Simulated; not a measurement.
# Cl2FH3OSi2: single points with varied inputs

Aim: run Cl2FH3OSi2 under a spread of inputs, and see what each costs and gives.

Method: the settings change from run to run; program: unnamed code, Gaussian basis.

### Step 1. The geometry

The structure was relaxed beforehand with PBE0-D4 in a triple-zeta def2 set.

SMILES `O[SiH2][Si](F)(Cl)Cl`, 9 atoms, charge 0, spin multiplicity 1.

Atoms are counted from 1 here; the program's logs count them from 0.

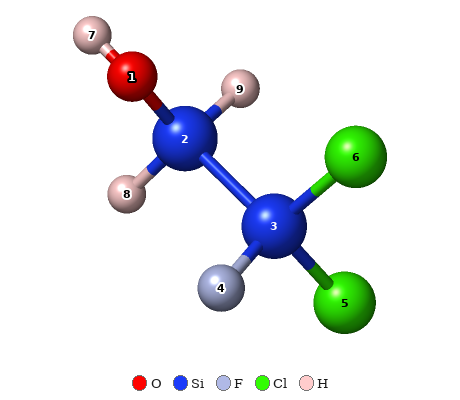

The geometry (oxygen red, silicon blue, fluorine light blue, chlorine green, hydrogen pink); atoms are numbered from 1 in the order of the file.

### Step 2. B97/6-31G*

Options: finite nuclei, relativity set to none, the search for lower states set to off.

in.yaml

```yaml
crystal:
  periodic: [false, false, false]
  atoms:
    - {symbol: O, position_ang: [1.313197, -0.918391, 1.193055]}
    - {symbol: Si, position_ang: [0.208358, -0.954534, -0.024744]}
    - {symbol: Si, position_ang: [-0.481128, 1.252807, -0.355867]}
    - {symbol: F, position_ang: [0.706763, 2.189786, -0.838661]}
    - {symbol: Cl, position_ang: [-1.900727, 1.278890, -1.822797]}
    - {symbol: Cl, position_ang: [-1.255216, 2.085740, 1.333006]}
    - {symbol: H, position_ang: [1.711810, -1.740602, 1.481401]}
    - {symbol: H, position_ang: [0.778629, -1.475474, -1.297540]}
    - {symbol: H, position_ang: [-0.993087, -1.764422, 0.315149]}
basis:
  gaussian: {orbitals: "6-31G*", nuclear_model: gaussian}
hamiltonian: {xc: {name: B97}, pseudopotentials: {relativity: none}}
scf: {lower_state_search: off}
output: {forces: true}
```

Started as:

```
dft run in.yaml --threads 4 --pin off --events-out ev --progress --plain --max-ram 10444MiB
```

Standard output (excerpt; [...] marks lines left out):

```text
Functional definition: B97
  name "B97"
  cite "Becke, J. Chem. Phys. 107, 8554 (1997) doi:10.1063/1.475007"
[...]
      + integral(e_c_pw_opposite_spin*poly(b97_u_opposite, cos0, cos1, cos2))
[...]
1006 factors; integrals over basis functions are off by at most 8.9e-4 eV
[...]
mean field -45609.52069310 eV, -1676.1189702280 hartree, gradient 5.4e-6 eV, S^2 0.000000; 0 other end points of the search recorded, 0 dependent functions left out
[...]
reference -45609.52071817 eV, -1676.1189711492 hartree; 41, 41 occupied and 71, 71 virtual orbitals, 1006 factors
Total energy: -45609.52071817 eV, -1676.1189711492 hartree
Atom 0 at     1.313197    -0.918391     1.193055 Å, force     0.317165     0.427061     0.425274 eV/Å
Atom 1 at     0.208358    -0.954534    -0.024744 Å, force    -0.349163    -0.106963    -0.413125 eV/Å
Atom 2 at    -0.481128     1.252807    -0.355867 Å, force    -0.078077    -0.704576     0.200601 eV/Å
Atom 3 at     0.706763     2.189786    -0.838661 Å, force     0.641421     0.521151    -0.273315 eV/Å
Atom 4 at    -1.900727     1.278890    -1.822797 Å, force    -0.380183     0.026237    -0.380420 eV/Å
Atom 5 at    -1.255216     2.085740     1.333006 Å, force    -0.217179     0.232496     0.437927 eV/Å
Atom 6 at     1.711810    -1.740602     1.481401 Å, force     0.149638    -0.363507     0.103812 eV/Å
Atom 7 at     0.778629    -1.475474    -1.297540 Å, force    -0.013308    -0.011715    -0.077152 eV/Å
Atom 8 at    -0.993087    -1.764422     0.315149 Å, force    -0.070315    -0.020184    -0.023602 eV/Å
Dipole moment:     0.228929    -0.676158     0.102900 e Å
Checks for a lower state left out: stability, starts, cluster_reference, orbital_swaps, neighbouring_geometries, increment
```

Wall time 3 s (4 threads of AMD EPYC 7R13, shared host).

Largest force 0.870 eV/Å, dipole 3.46 D.

### Step 3. B2GP-PLYP/def2-SVP

Options: charge -1, multiplicity 2, density fitting with def2-universal-jkfit, high accuracy.

in.yaml, as its differences from that of step 2:

```diff
@@ -13,5 +13,6 @@
 basis:
-  gaussian: {orbitals: "6-31G*", nuclear_model: gaussian}
-hamiltonian: {xc: {name: B97}, pseudopotentials: {relativity: none}}
-scf: {lower_state_search: off}
-output: {forces: true}
+  gaussian: {orbitals: def2-SVP, fitting: {mean_field: def2-universal-jkfit}}
+total_charge: -1
+magnetization: {spin_polarized: true, initial_magnetization: 1}
+hamiltonian: {xc: {name: B2GP-PLYP}}
+accuracy: high
```

The command is unchanged.

Standard output (excerpt; [...] marks lines left out):

```text
Functional definition: B2GP-PLYP
  name "B2GP-PLYP"
  cite "Karton, Tarnopolsky, Lamère, Schatz & Martin, J. Phys. Chem. A 112, 12868 (2008) doi:10.1021/jp801805p"
  cite "Becke, Phys. Rev. A 38, 3098 (1988) doi:10.1103/PhysRevA.38.3098"
  cite "Lee, Yang & Parr, Phys. Rev. B 37, 785 (1988) doi:10.1103/PhysRevB.37.785"
[...]
720 factors; integrals over basis functions are off by at most 3.3e-1 eV
[...]
mean field -45566.15436709 eV, -1674.5252871418 hartree, gradient 6.9e-8 eV, S^2 0.754327; 2 other end points of the search recorded, 0 dependent functions left out
22 core orbitals not correlated: weight in the atoms' cores, before any rotation towards them, 1.000 or more for the frozen orbitals, at most 0.000 for the correlated occupied ones
reference -45566.15438793 eV, -1674.5252879078 hartree; 20, 19 occupied and 73, 74 virtual orbitals, 720 factors
second order -26.19433355 eV of doubles, -0.00000000 eV of singles
Total energy: -45575.58434801 eV, -1674.8718325488 hartree
```

Run time: 10 s. Hardware: 4 threads of AMD EPYC 7R13, shared host.

⟨S²⟩ 0.754.

### Step 4. r2SCAN0/def2-mTZVP

Set apart from the defaults: charge -1, multiplicity 2, restricted open-shell orbitals, atoms shaken by 0.08 Å.

in.yaml

```yaml
crystal:
  periodic: [false, false, false]
  atoms:
    - {symbol: O, position_ang: [1.352072, -0.895170, 1.243420]}
    - {symbol: Si, position_ang: [0.155360, -1.009516, -0.020940]}
    - {symbol: Si, position_ang: [-0.483218, 1.293627, -0.359745]}
    - {symbol: F, position_ang: [0.645776, 2.112274, -0.753254]}
    - {symbol: Cl, position_ang: [-1.729179, 1.242210, -1.701073]}
    - {symbol: Cl, position_ang: [-1.355078, 2.171066, 1.404962]}
    - {symbol: H, position_ang: [1.822857, -1.908664, 1.466423]}
    - {symbol: H, position_ang: [0.835442, -1.448714, -1.175019]}
    - {symbol: H, position_ang: [-1.103743, -1.588140, 0.264273]}
basis:
  gaussian: {orbitals: def2-mTZVP}
total_charge: -1
magnetization: {spin_polarized: false, initial_magnetization: 1}
hamiltonian: {xc: {name: r2SCAN0}}
```

Launched as before.

Standard output (excerpt; [...] marks lines left out):

```text
Functional definition: r2SCAN0
  name "r2SCAN0"
  cite "Bursch, Neugebauer, Ehlert & Grimme, J. Chem. Phys. 156, 134105 (2022) doi:10.1063/5.0086040"
  cite "Furness, Kaplan, Ning, Perdew & Sun, J. Phys. Chem. Lett. 11, 8208 (2020) doi:10.1021/acs.jpclett.0c02405"
  cite "Furness, Kaplan, Ning, Perdew & Sun, J. Phys. Chem. Lett. 11, 9248 (2020) doi:10.1021/acs.jpclett.0c03077"
  parent r2scan
[...]
1201 factors; integrals over basis functions are off by at most 1.1e-3 eV
[...]
mean field -45612.69882880 eV, -1676.2357645605 hartree, gradient 6.7e-5 eV, S^2 0.750000; 2 other end points of the search recorded, 0 dependent functions left out
reference -45612.69884181 eV, -1676.2357650388 hartree; 42, 41 occupied and 98, 99 virtual orbitals, 1201 factors
Total energy: -45612.69884181 eV, -1676.2357650388 hartree
```

It took 11 s on 4 threads of AMD EPYC 7R13, shared host; peak memory 0.7 GiB.

### Step 5. rPW86-PBE/x2c-TZVPPall

Set apart from the defaults: charge +1, multiplicity 2, coordinates scaled by 1.25, D3(BJ) with three-body dispersion.

in.yaml

```yaml
crystal:
  periodic: [false, false, false]
  atoms:
    - {symbol: O, position_ang: [1.641496, -1.147989, 1.491318]}
    - {symbol: Si, position_ang: [0.260448, -1.193168, -0.030930]}
    - {symbol: Si, position_ang: [-0.601410, 1.566009, -0.444834]}
    - {symbol: F, position_ang: [0.883454, 2.737232, -1.048326]}
    - {symbol: Cl, position_ang: [-2.375908, 1.598612, -2.278497]}
    - {symbol: Cl, position_ang: [-1.569021, 2.607175, 1.666257]}
    - {symbol: H, position_ang: [2.139763, -2.175752, 1.851751]}
    - {symbol: H, position_ang: [0.973287, -1.844342, -1.621926]}
    - {symbol: H, position_ang: [-1.241359, -2.205527, 0.393936]}
basis:
  gaussian: {orbitals: x2c-TZVPPall}
total_charge: 1
magnetization: {spin_polarized: true, initial_magnetization: 1}
hamiltonian: {xc: {name: rPW86-PBE}, dispersion: d3bjatm}
output: {forces: true}
```

The command is unchanged.

Standard output (excerpt; [...] marks lines left out):

```text
Functional definition: rPW86-PBE
  name "rPW86-PBE"
  cite "Murray, Lee & Langreth, J. Chem. Theory Comput. 5, 2754 (2009) doi:10.1021/ct900365q"
  cite "Perdew, Burke & Ernzerhof, Phys. Rev. Lett. 77, 3865 (1996) doi:10.1103/PhysRevLett.77.3865"
  parent pbe
[...]
1682 factors; their error is unknown
[...]
mean field -45765.44538934 eV, -1681.8490971253 hartree, gradient 2.3e-6 eV, S^2 0.753566; 10 other end points of the search recorded, 0 dependent functions left out
[...]
reference -45765.44552297 eV, -1681.8491020359 hartree; 41, 40 occupied and 231, 232 virtual orbitals, 1682 factors
Total energy: -45765.70998737 eV, -1681.8588209233 hartree
Relativity: scalar
Atom 0 at     1.641496    -1.147989     1.491318 Å, force    -0.239674    -3.507201    -0.935996 eV/Å
Atom 1 at     0.260448    -1.193168    -0.030930 Å, force     0.639940    -1.707229     0.495990 eV/Å
Atom 2 at    -0.601410     1.566009    -0.444834 Å, force     1.577585     2.346549    -0.845120 eV/Å
Atom 3 at     0.883454     2.737232    -1.048326 Å, force    -3.599048    -2.784963     1.434899 eV/Å
Atom 4 at    -2.375908     1.598612    -2.278497 Å, force     1.694609     0.030353     1.879866 eV/Å
Atom 5 at    -1.569021     2.607175     1.666257 Å, force     0.856980    -0.973146    -2.161312 eV/Å
Atom 6 at     2.139763    -2.175752     1.851751 Å, force    -2.258630     3.859152    -1.751222 eV/Å
Atom 7 at     0.973287    -1.844342    -1.621926 Å, force    -0.869971     1.129918     2.323826 eV/Å
Atom 8 at    -1.241359    -2.205527     0.393936 Å, force     2.198209     1.606567    -0.440932 eV/Å
Dipole moment:     0.282403    -1.758306     0.262282 e Å
```

Wall time 89 s (4 threads of AMD EPYC 7R13, shared host); peak memory 1.2 GiB.

Largest force 4.802 eV/Å, ⟨S²⟩ 0.754.

### Step 6. CAM-B3LYP/def2-mTZVPP

Options: atoms shaken by 0.08 Å, a grid of angular degree 47.

in.yaml

```yaml
crystal:
  periodic: [false, false, false]
  atoms:
    - {symbol: O, position_ang: [1.171776, -0.813132, 1.289116]}
    - {symbol: Si, position_ang: [0.057066, -1.022313, 0.164578]}
    - {symbol: Si, position_ang: [-0.616918, 1.245685, -0.444545]}
    - {symbol: F, position_ang: [0.591755, 2.155778, -0.919446]}
    - {symbol: Cl, position_ang: [-1.857082, 1.335689, -1.929458]}
    - {symbol: Cl, position_ang: [-1.274062, 2.164074, 1.389581]}
    - {symbol: H, position_ang: [1.624339, -1.731842, 1.385423]}
    - {symbol: H, position_ang: [0.817378, -1.589213, -1.415360]}
    - {symbol: H, position_ang: [-1.184002, -1.826816, 0.246340]}
basis:
  gaussian: {orbitals: def2-mTZVPP, final_grid: {core_spheres: 20, valence_spheres: 16, degree: 47}}
hamiltonian: {xc: {name: CAM-B3LYP}}
output: {forces: true}
```

Launched as before.

Standard output (excerpt; [...] marks lines left out):

```text
Functional definition: CAM-B3LYP
  name "CAM-B3LYP"
  cite "Yanai, Tew & Handy, Chem. Phys. Lett. 393, 51 (2004) doi:10.1016/j.cplett.2004.06.011"
  cite "Iikura, Tsuneda, Yanai & Hirao, J. Chem. Phys. 115, 3540 (2001) doi:10.1063/1.1383587"
  cite "Becke, Phys. Rev. A 38, 3098 (1988) doi:10.1103/PhysRevA.38.3098"
  cite "Lee, Yang & Parr, Phys. Rev. B 37, 785 (1988) doi:10.1103/PhysRevB.37.785"
  cite "Vosko, Wilk & Nusair, Can. J. Phys. 58, 1200 (1980) doi:10.1139/p80-159"
[...]
  # Exact exchange under (alpha + beta erf(omega r))/r, Becke's under what is left of 1/r.
[...]
1489 factors; their error is unknown
536 factors; integrals over basis functions are off by at most 6.0e-6 eV
[...]
mean field -45620.33722459 eV, -1676.5164704283 hartree, gradient 4.5e-5 eV, S^2 0.000000; 0 other end points of the search recorded, 0 dependent functions left out
[...]
Total energy: -45620.33736285 eV, -1676.5164755094 hartree
Atom 0 at     1.171776    -0.813132     1.289116 Å, force     1.897982    -3.246116     1.433782 eV/Å
Atom 1 at     0.057066    -1.022313     0.164578 Å, force    -0.624768     1.067944    -5.541336 eV/Å
Atom 2 at    -0.616918     1.245685    -0.444545 Å, force     1.546670    -0.715703     3.236852 eV/Å
Atom 3 at     0.591755     2.155778    -0.919446 Å, force     0.431342     0.128156     0.062134 eV/Å
Atom 4 at    -1.857082     1.335689    -1.929458 Å, force    -1.917910     0.083801    -1.706139 eV/Å
Atom 5 at    -1.274062     2.164074     1.389581 Å, force     0.130077    -0.409848    -1.166626 eV/Å
Atom 6 at     1.624339    -1.731842     1.385423 Å, force    -0.581778     2.500870     0.307517 eV/Å
Atom 7 at     0.817378    -1.589213    -1.415360 Å, force    -1.166889     0.753862     2.744808 eV/Å
Atom 8 at    -1.184002    -1.826816     0.246340 Å, force     0.285274    -0.162967     0.629008 eV/Å
Dipole moment:     0.056826    -0.790240     0.058975 e Å
```

Wall time 6 s (4 threads of AMD EPYC 7R13, shared host); peak memory 0.76 GiB.

Largest force 5.678 eV/Å, dipole 3.82 D.

(Continued in part 2 of 2.)
